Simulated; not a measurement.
In doubt: masses and optical values from hybrid runs of this build are listed as unsure (in some of the runs), which bears on the screening that GW takes from such a start.

The crystal is CaTiO3 (I4/mcm).

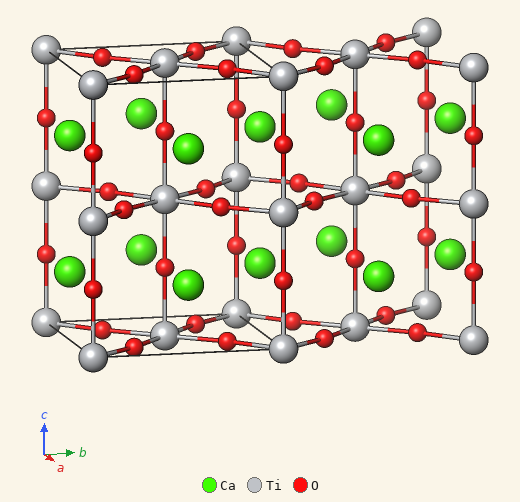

The structure (calcium green, titanium light grey, oxygen red). 1×2×1 conventional cells are drawn. Some periodic images of atoms are drawn too.

```
Ca Ti O
1.0
    -2.74920    2.74920    3.89140
     2.74920   -2.74920    3.89140
     2.74920    2.74920   -3.89140
Ca Ti O
2 2 6
Direct
  0.75000 0.25000 0.50000
  0.25000 0.75000 0.50000
  0.00000 0.00000 0.00000
  0.50000 0.50000 0.00000
  0.25000 0.25000 0.00000
  0.75000 0.75000 0.00000
  0.72840 0.22840 0.95680
  0.22840 0.27160 0.50000
  0.27160 0.77160 0.04320
  0.77160 0.72840 0.50000
```

The cell and positions come from the Crystallography Open Database and are kept as given unless a step says otherwise.

Gaps computed with an electronic-structure code without a self-energy: HSE06 3.42 eV.

What gap should G0W0 on HSE06 give (4×4×4 mesh, 699 empty bands, screening to 190 eV, hard PAW files)?

About 3.91 eV: on its mesh the run moves the gap from 3.41 eV by +0.50 eV. Bands and cutoff are finite, so the gap is not at the basis limit. The miss can reach some tenths of an eV and take either sign; the mesh is an error of its own.

Measured cost of the runs behind these results (HSE06, CaTiO3, 10 atoms, k-mesh 4×4×4), all on 1 × NVIDIA H100 80GB HBM3 (shared by up to 3 runs) with 4 threads of AMD EPYC 7R13 (Zen 3), shared host:

| run | cutoff | empty bands | screening cutoff | frequencies | wall time |
| --- | --- | --- | --- | --- | --- |
| SCF and bands | 420 eV | – | – | – | 22 s |
| G0W0 | 930 eV | 699 | 190 eV | contour deformation | 3.1 min |

[Paths, hosts, dates, memory and timing lines, banners, echoed tables and standing remarks are left out of the program output.]

[Logs are printed without paths, hosts, clocks, repeated set-up lines and the standing remarks that a program may print on its own settings, such as how far it seeks lower states.]

[Runs of the session that timed out or met a known fault of the program may be left out.]

[Cells called generated may have been cut or substituted from an entry of the Crystallography Open Database or the Materials Project.]

[Hosts, paths, dates, database ids (printed as entryN), source tags and the programs' standing remarks are cut or masked in the printed files.]
